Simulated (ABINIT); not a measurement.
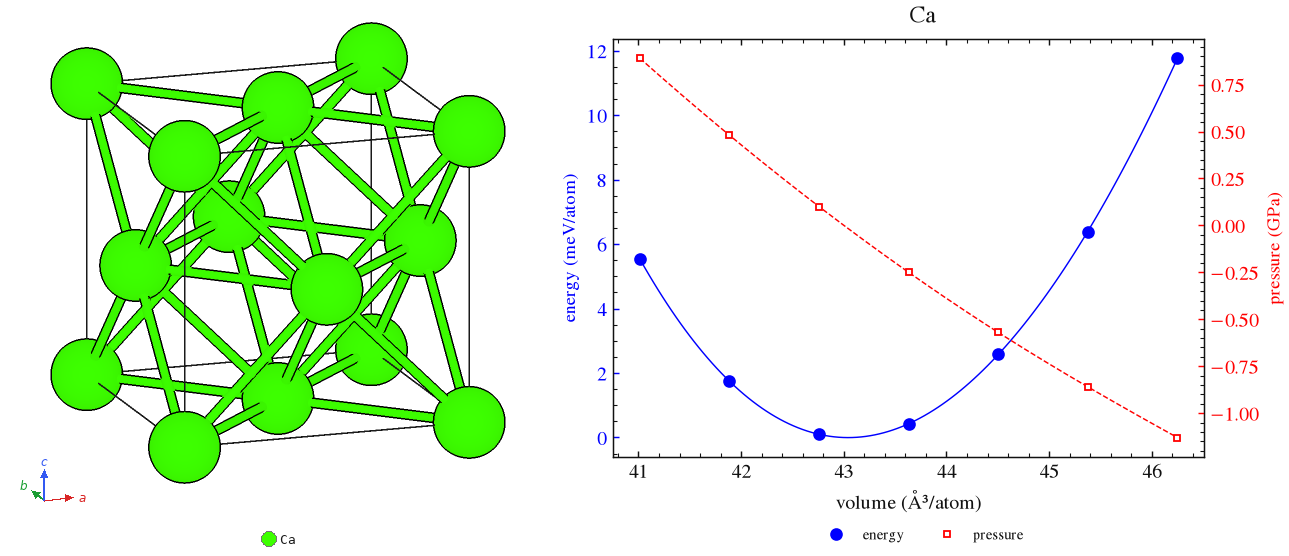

**Figure.** Energy and pressure against volume for Ca, space group Fm-3m (No. 225). The conventional cell is drawn beside the plot.

A third-order Birch–Murnaghan fit gives V0 = 43.04 Å³/atom, B0 = 17.4 GPa and B′ = 3.0. The energy is 5.53 meV/atom at volume 41.01 Å³/atom and 11.76 meV/atom at 46.25 Å³/atom; the lowest computed point is at volume 42.76 Å³/atom (0.11 meV/atom), in a single well. The pressure falls from 0.89 GPa at volume 41.01 Å³/atom to −1.13 GPa at 46.25 Å³/atom, and changes sign near 43.01 Å³/atom.

Calculation (ABINIT 10.8.3): plane-wave DFT, no spin polarisation; energies at scaled volumes of the given cell, shape and fractions fixed, counted from the fit's minimum, third-order Birch-Murnaghan fit. Level: r2SCAN.

k mesh 6×6×6; occupations Fermi–Dirac; smearing width 0.05 eV; potentials SG15 NC PBE v1.2; wave cutoff 707.5 eV.

Cell as given: a = 3.952 Å, b = 3.952 Å, c = 3.952 Å, α = 60.00°, β = 60.00°, γ = 60.00°; 1 atom.

Limits of the calculation: meta gga on norm conserving file of another functional; pressures at fixed basis lie under the slope of the energies.

Input of the run:
```
# Datasets: one volume each
ndtset 7
scalecart1 3*0.9795861087
scalecart2 3*0.9864848297
scalecart3 3*0.9932883884
scalecart4 3*1.0000000000
scalecart5 3*1.0066227096
scalecart6 3*1.0131594038
scalecart7 3*1.0196128224

# Pseudopotentials
pp_dirpath "./"
pseudos "Ca_ONCV_PBE-1.2.upf"

# Structure
acell 3*1.0 Angstrom
rprim
     0.0000000000     2.7942000000     2.7942000000
     2.7942000000     0.0000000000     2.7942000000
     2.7942000000     2.7942000000     0.0000000000
ntypat 1
znucl 20
natom 1
typat 1
xred
     0.0000000000     0.0000000000     0.0000000000

# Plane-wave basis
ecut 26.0

# k points
kptopt 1
ngkpt 6 6 6
nshiftk 1
shiftk 0.0 0.0 0.0

# Exchange and correlation
ixc -497498
usekden 1

# Bands and occupations
nband 9
occopt 3
tsmear 0.00183747

# SCF cycle
nstep 100
tolvrs 1.0e-9

# Output
iomode 3
prtwf 0
prtden 0
prteig 0
prtebands 0
enunit 2
```

Launched with:
```bash
mpirun --bind-to none -np 4 abinit run.abi > log 2>&1
```

Run time: the r2SCAN equation of state behind this took 46 s on 4 MPI ranks of Arm Neoverse V2. The host was shared, so the time is rough.
